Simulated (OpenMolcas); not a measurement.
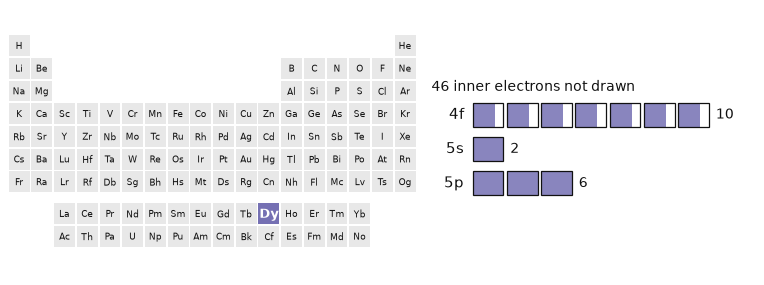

Left, the place of dysprosium in the periodic table; right, the outer shells of the leading configuration of the lowest level: a box for each of the 2l + 1 orbitals, shaded by the share of the shell that is filled, with the electron count at the right.

# Multiconfigurational calculation for Dy²⁺ (part 1 of 2)

System: Dy²⁺, among 4 point charges of −2 e at 2.69 Å, tetrahedron (Td), whose field is part of the energies.
Method: state-averaged CASSCF, active space 10 electrons in the shell 4f, basis ANO-RCC-VDZP, DKH2 scalar Hamiltonian, spin-orbit coupling by RASSI with atomic mean-field integrals (OpenMolcas).

The input:
```
&GATEWAY
Coord
1

Dy 0.0 0.0 0.0
Basis=ANO-RCC-VDZP
Group=NoSym
NoMove
AngMom=0.0 0.0 0.0
AMFI
XField
4 Angstrom 0
1.553072 1.553072 1.553072 -2.000000
1.553072 -1.553072 -1.553072 -2.000000
-1.553072 1.553072 -1.553072 -2.000000
-1.553072 -1.553072 1.553072 -2.000000
&SEWARD
&RASSCF
FileOrb=start.orb
Symmetry=1
Spin=5
nActEl=10 0 0
Inactive=27
Ras2=7
CIRoot=35 35 1
SDav=35
CIMx=300
Iter=120 100
PrWF=0.3
OrbListing=Nothing
MaxOrb=0
>>> COPY $Project.JobIph JOB001
&RASSCF
FileOrb=start.orb
Symmetry=1
Spin=3
nActEl=10 0 0
Inactive=27
Ras2=7
CIRoot=162 162 1
SDav=210
CIMx=300
Iter=120 100
PrWF=0.3
OrbListing=Nothing
MaxOrb=0
CIOnly
>>> COPY $Project.JobIph JOB002
&RASSCF
FileOrb=start.orb
Symmetry=1
Spin=1
nActEl=10 0 0
Inactive=27
Ras2=7
CIRoot=162 162 1
SDav=196
CIMx=300
Iter=120 100
PrWF=0.3
OrbListing=Nothing
MaxOrb=0
CIOnly
>>> COPY $Project.JobIph JOB003
&RASSI
NrOfJobIphs=3 32 106 31
1 2 3 4 5 6 7 8 9 10 11 12 13 14 15 16 17 18 19 20 21 22 23 24 25 26 27
28 29 30 31 32
1 2 3 4 5 6 7 8 9 10 11 12 13 14 15 16 17 18 19 20 21 22 23 24 25 26 27
28 29 30 31 32 33 34 35 36 37 38 39 40 41 42 43 44 45 46 47 48 49 50 51
52 53 54 55 56 57 58 59 60 61 62 63 64 65 66 67 68 69 70 71 72 73 74 75
76 77 78 79 80 81 82 83 84 85 86 87 88 89 90 91 92 93 94 95 96 97 98 99
100 101 102 103 104 105 106
1 2 3 4 5 6 7 8 9 10 11 12 13 14 15 16 17 18 19 20 21 22 23 24 25 26 27
28 29 30 31
IphNames
JOB001
JOB002
JOB003
EJob
SpinOrbit
DIPRint=1.0
SOCoupling=1000.0
Subsets=2
Property=9
'ANGMOM' 1 'ANGMOM' 2 'ANGMOM' 3 'MLTPL  1' 1 'MLTPL  1' 2 'MLTPL  1' 3
'AMFI' 1 'AMFI' 2 'AMFI' 3
SOProperty=3
'ANGMOM' 1 'ANGMOM' 2 'ANGMOM' 3
```

The file start.orb holds starting orbitals from an earlier step. A driver script formed the levels outside the program, from RASSI's spin-orbit matrix and the active-space energies, averaged over the components of each term or state.

Command:
```bash
OMP_NUM_THREADS=1 MOLCAS_MEM=2252 MOLCAS_PROJECT=a pymolcas a.inp > a.log  # once for each step of the input, in one work folder
```

The program's output (extracts):
```
--- SEWARD ---
Basis set label: DY.ANO-RCC...7S6P4D2F1G.

      Electronic valence basis set:
      ------------------
      Associated Effective Charge  66.000000 au
      Associated Actual Charge     66.000000 au
      Nuclear Model: Point charge

      Shell  nPrim  nBasis  Cartesian Spherical Contaminant
         s      25       7        X
         p      22       6        X
         d      15       4                 X
         f      11       2                 X
         g       4       1                 X
                  Relativistic Douglas-Kroll-Hess integrals:
                    - DKH order of Hamiltonian: 2
                    - DKH order of Properties : 0
                  Atomic mean-field integrals
--- RASSCF ---
Wave function specifications:
      -----------------------------

      Number of closed shell electrons          54
      Number of electrons in active shells      10
      Max number of holes in RAS1 space          0
      Max nr of electrons in RAS3 space          0
      Number of inactive orbitals               27
      Number of active orbitals                  7
      Number of secondary orbitals              34
      Spin quantum number                      2.0
      State symmetry                             1
Orbital specifications:
      -----------------------

      Symmetry species                           1
                                                 a
      Frozen orbitals                            0
      Inactive orbitals                         27
      Active orbitals                            7
      RAS1 orbitals                              0
      RAS2 orbitals                              7
      RAS3 orbitals                              0
      Secondary orbitals                        34
      Deleted orbitals                           0
      Number of basis functions                 68
      Number of CSFs                            35
      Number of root(s) required                35
      Iter CI   SX   CI       RASSCF       Energy    max ROT     max BLB   max BLB  Level Ln srch  Step   QN
          iter iter root      energy       change     param      element    value   shift minimum  type update
 Nr of preliminary CI iterations:   1
      Total energies have been shifted. Add               -12000.00 au
        1   1    9    0  -148.82993064    0.00E+00  -2.64E-02   31  56 1 -1.11E-01*  0.41   0.00    SX    NO
        2   1    9    0  -148.83524090   -5.31E-03* -2.58E-02   29  54 1  1.06E-01*  0.22   0.00    SX    NO
        3   1    9    0  -148.83332079    1.92E-03* -2.77E-02   31  56 1 -1.17E-01*  0.42   0.00    SX    NO
        4   1    9    0  -148.83303270    2.88E-04*  2.94E-02   33  58 1  1.20E-01*  0.21   0.00    SX    NO
        5   1    9    0  -148.82930285    3.73E-03*  1.02E-02   31  56 1 -1.31E-01*  0.43   0.47    LS   YES
        6   1    9    0  -148.84684358   -1.75E-02* -1.03E-02   31  56 1 -4.55E-02*  0.36   1.52    SX   YES
        7   1    9    0  -148.84718265   -3.39E-04* -9.86E-03   33  58 1  4.27E-02*  0.28   0.52    SX   YES
        8   1    8    0  -148.84727459   -9.19E-05* -9.52E-03   31  56 1 -4.16E-02*  0.35   0.51    SX   YES
        9   1    9    0  -148.84747344   -1.99E-04*  9.23E-03   33  58 1  3.99E-02*  0.28   0.51    SX   YES
       10   1    8    0  -148.84751439   -4.10E-05* -8.99E-03   31  56 1 -3.92E-02*  0.35   0.50    SX   YES
       11   1    9    0  -148.84765515   -1.41E-04*  8.78E-03   33  58 1  3.78E-02*  0.28   0.51    SX   YES
       12   1    8    0  -148.84767362   -1.85E-05*  8.60E-03   33  58 1 -3.74E-02*  0.35   0.50    SX   YES
       13   1    9    0  -148.84778194   -1.08E-04*  8.44E-03   33  58 1  3.63E-02*  0.28   0.51    SX   YES
       14   1    8    0  -148.84778765   -5.71E-06*  8.31E-03   33  58 1 -3.61E-02*  0.35   0.50    SX   YES
       15   1    9    0  -148.84787524   -8.76E-05*  8.19E-03   33  58 1  3.51E-02*  0.28   0.51    SX   YES
       16   1    8    0  -148.84787271    2.53E-06*  5.74E-03   33  58 1 -3.50E-02*  0.35   0.50    SX   YES
       17   1    8    0  -148.84904336   -1.17E-03*  1.64E-03   33  58 1  1.40E-02*  0.30   0.71    QN   YES
       18   1    6    0  -148.84926674   -2.23E-04*  6.67E-05   31  56 1 -8.14E-05   0.31   0.99    QN   YES
       19   1    6    0  -148.84926677   -3.35E-08* -7.15E-05   31  43 1 -3.86E-05   0.31   1.57    QN   YES
       20   1    5    0  -148.84926679   -1.28E-08* -3.24E-05   33  58 1  1.92E-05   0.31   1.31    QN   YES
       21   1    5    0  -148.84926679   -2.29E-09  -7.63E-06   26  38 1  9.52E-06   0.31   1.27    QN   YES
      Convergence after 21 iterations
       22   1    5    0  -148.84926679   -2.31E-10  -7.63E-06   29  35 1 -2.45E-06   0.31   1.27    QN   YES
      Natural orbitals and occupation numbers for root  1
      sym 1:   1.105568   1.778919   1.704473   1.346703   1.650766   1.195558   1.218014
      Natural orbitals and occupation numbers for root  2
      sym 1:   1.764202   1.108286   1.197783   1.733005   1.334256   1.210676   1.651792
      Natural orbitals and occupation numbers for root  3
      sym 1:   1.649341   1.188609   1.798965   1.722084   1.328618   1.095539   1.216844
::    RASSCF root number  1 Total energy: -12148.92418608
::    RASSCF root number  2 Total energy: -12148.92418608
::    RASSCF root number  3 Total energy: -12148.92418608
::    RASSCF root number  4 Total energy: -12148.92416990
::    RASSCF root number  5 Total energy: -12148.92412548
::    RASSCF root number  6 Total energy: -12148.92412548
::    RASSCF root number  7 Total energy: -12148.92412548
::    RASSCF root number  8 Total energy: -12148.92382500
::    RASSCF root number  9 Total energy: -12148.92382500
::    RASSCF root number 10 Total energy: -12148.92372397
::    RASSCF root number 11 Total energy: -12148.92372397
::    RASSCF root number 12 Total energy: -12148.92372397
::    RASSCF root number 13 Total energy: -12148.92358989
::    RASSCF root number 14 Total energy: -12148.84953191
::    RASSCF root number 15 Total energy: -12148.84939240
::    RASSCF root number 16 Total energy: -12148.84939240
::    RASSCF root number 17 Total energy: -12148.84939240
::    RASSCF root number 18 Total energy: -12148.84927264
::    RASSCF root number 19 Total energy: -12148.84905541
::    RASSCF root number 20 Total energy: -12148.84905541
::    RASSCF root number 21 Total energy: -12148.84905541
::    RASSCF root number 22 Total energy: -12148.80725893
::    RASSCF root number 23 Total energy: -12148.80682425
::    RASSCF root number 24 Total energy: -12148.80682425
::    RASSCF root number 25 Total energy: -12148.80682425
::    RASSCF root number 26 Total energy: -12148.80650971
::    RASSCF root number 27 Total energy: -12148.80650971
::    RASSCF root number 28 Total energy: -12148.80616043
::    RASSCF root number 29 Total energy: -12148.80616043
::    RASSCF root number 30 Total energy: -12148.80616043
--- RASSCF ---
Wave function specifications:
      -----------------------------

      Number of closed shell electrons          54
      Number of electrons in active shells      10
      Max number of holes in RAS1 space          0
      Max nr of electrons in RAS3 space          0
      Number of inactive orbitals               27
      Number of active orbitals                  7
      Number of secondary orbitals              34
      Spin quantum number                      1.0
      State symmetry                             1
Orbital specifications:
      -----------------------

      Symmetry species                           1
                                                 a
      Frozen orbitals                            0
      Inactive orbitals                         27
      Active orbitals                            7
      RAS1 orbitals                              0
      RAS2 orbitals                              7
      RAS3 orbitals                              0
      Secondary orbitals                        34
      Deleted orbitals                           0
      Number of basis functions                 68
      Number of CSFs                           210
      Number of root(s) required               162
      Iter CI   SX   CI       RASSCF       Energy    max ROT     max BLB   max BLB  Level Ln srch  Step   QN
          iter iter root      energy       change     param      element    value   shift minimum  type update
 Nr of preliminary CI iterations:   1
        1   1    0    0-12148.74813537    0.00E+00   0.00E+00   33  58 1 -9.43E-03*  0.00   0.00    SX    NO
      Natural orbitals and occupation numbers for root  1
      sym 1:   1.457429   1.402338   1.445186   1.445186   1.402338   1.402338   1.445186
      Natural orbitals and occupation numbers for root  2
      sym 1:   1.408172   1.472093   1.406933   1.455097   1.438630   1.415337   1.403738
      Natural orbitals and occupation numbers for root  3
      sym 1:   1.471254   1.403355   1.408089   1.415801   1.438638   1.406923   1.455941
::    RASSCF root number  1 Total energy: -12148.83544815
::    RASSCF root number  2 Total energy: -12148.83540969
::    RASSCF root number  3 Total energy: -12148.83540969
::    RASSCF root number  4 Total energy: -12148.83540969
::    RASSCF root number  5 Total energy: -12148.83536977
::    RASSCF root number  6 Total energy: -12148.83536977
::    RASSCF root number  7 Total energy: -12148.83536977
::    RASSCF root number  8 Total energy: -12148.83533545
::    RASSCF root number  9 Total energy: -12148.83533545
::    RASSCF root number 10 Total energy: -12148.83532012
::    RASSCF root number 11 Total energy: -12148.83532012
::    RASSCF root number 12 Total energy: -12148.83532012
::    RASSCF root number 13 Total energy: -12148.83524385
::    RASSCF root number 14 Total energy: -12148.83524385
::    RASSCF root number 15 Total energy: -12148.83524385
::    RASSCF root number 16 Total energy: -12148.81079860
::    RASSCF root number 17 Total energy: -12148.81079860
::    RASSCF root number 18 Total energy: -12148.81079860
::    RASSCF root number 19 Total energy: -12148.81077929
::    RASSCF root number 20 Total energy: -12148.81077929
::    RASSCF root number 21 Total energy: -12148.81044441
::    RASSCF root number 22 Total energy: -12148.81044441
::    RASSCF root number 23 Total energy: -12148.81044441
::    RASSCF root number 24 Total energy: -12148.81043965
::    RASSCF root number 25 Total energy: -12148.81043965
::    RASSCF root number 26 Total energy: -12148.81043965
::    RASSCF root number 27 Total energy: -12148.80124627
::    RASSCF root number 28 Total energy: -12148.80121126
::    RASSCF root number 29 Total energy: -12148.80121126
::    RASSCF root number 30 Total energy: -12148.80121126
--- RASSCF ---
Wave function specifications:
      -----------------------------

      Number of closed shell electrons          54
      Number of electrons in active shells      10
      Max number of holes in RAS1 space          0
      Max nr of electrons in RAS3 space          0
      Number of inactive orbitals               27
      Number of active orbitals                  7
      Number of secondary orbitals              34
      Spin quantum number                      0.0
      State symmetry                             1
Orbital specifications:
      -----------------------

      Symmetry species                           1
                                                 a
      Frozen orbitals                            0
      Inactive orbitals                         27
      Active orbitals                            7
      RAS1 orbitals                              0
      RAS2 orbitals                              7
      RAS3 orbitals                              0
      Secondary orbitals                        34
      Deleted orbitals                           0
      Number of basis functions                 68
      Number of CSFs                           196
      Number of root(s) required               162
      Iter CI   SX   CI       RASSCF       Energy    max ROT     max BLB   max BLB  Level Ln srch  Step   QN
          iter iter root      energy       change     param      element    value   shift minimum  type update
 Nr of preliminary CI iterations:   1
        1   1    0    0-12148.67304333    0.00E+00   0.00E+00   33  58 1 -1.63E-02*  0.00   0.00    SX    NO
      Natural orbitals and occupation numbers for root  1
      sym 1:   1.671664   1.249212   1.608470   1.668952   1.168497   1.271460   1.361744
      Natural orbitals and occupation numbers for root  2
      sym 1:   1.671664   1.206898   1.425058   1.293734   1.487643   1.186754   1.728249
      Natural orbitals and occupation numbers for root  3
      sym 1:   1.765525   1.179598   1.275790   1.588071   1.457282   1.250538   1.483195
::    RASSCF root number  1 Total energy: -12148.78120905
::    RASSCF root number  2 Total energy: -12148.78120905
::    RASSCF root number  3 Total energy: -12148.78120050
::    RASSCF root number  4 Total energy: -12148.78120050
::    RASSCF root number  5 Total energy: -12148.78120050
::    RASSCF root number  6 Total energy: -12148.78115420
::    RASSCF root number  7 Total energy: -12148.78109992
::    RASSCF root number  8 Total energy: -12148.78109992
::    RASSCF root number  9 Total energy: -12148.78109992
::    RASSCF root number 10 Total energy: -12148.78109986
::    RASSCF root number 11 Total energy: -12148.78109986
::    RASSCF root number 12 Total energy: -12148.78109986
::    RASSCF root number 13 Total energy: -12148.78106799
::    RASSCF root number 14 Total energy: -12148.78106799
::    RASSCF root number 15 Total energy: -12148.78103589
::    RASSCF root number 16 Total energy: -12148.78103589
::    RASSCF root number 17 Total energy: -12148.78103589
::    RASSCF root number 18 Total energy: -12148.76514337
::    RASSCF root number 19 Total energy: -12148.76514337
::    RASSCF root number 20 Total energy: -12148.76473741
::    RASSCF root number 21 Total energy: -12148.76473741
::    RASSCF root number 22 Total energy: -12148.76473741
::    RASSCF root number 23 Total energy: -12148.75289883
::    RASSCF root number 24 Total energy: -12148.75289883
::    RASSCF root number 25 Total energy: -12148.75289883
::    RASSCF root number 26 Total energy: -12148.75242137
::    RASSCF root number 27 Total energy: -12148.75242137
::    RASSCF root number 28 Total energy: -12148.75222186
::    RASSCF root number 29 Total energy: -12148.75222186
::    RASSCF root number 30 Total energy: -12148.75222186
```

(Continued in part 2.) Outcome of the run: converged.

The OpenMolcas run behind this took 66 s on one thread (processor not recorded).
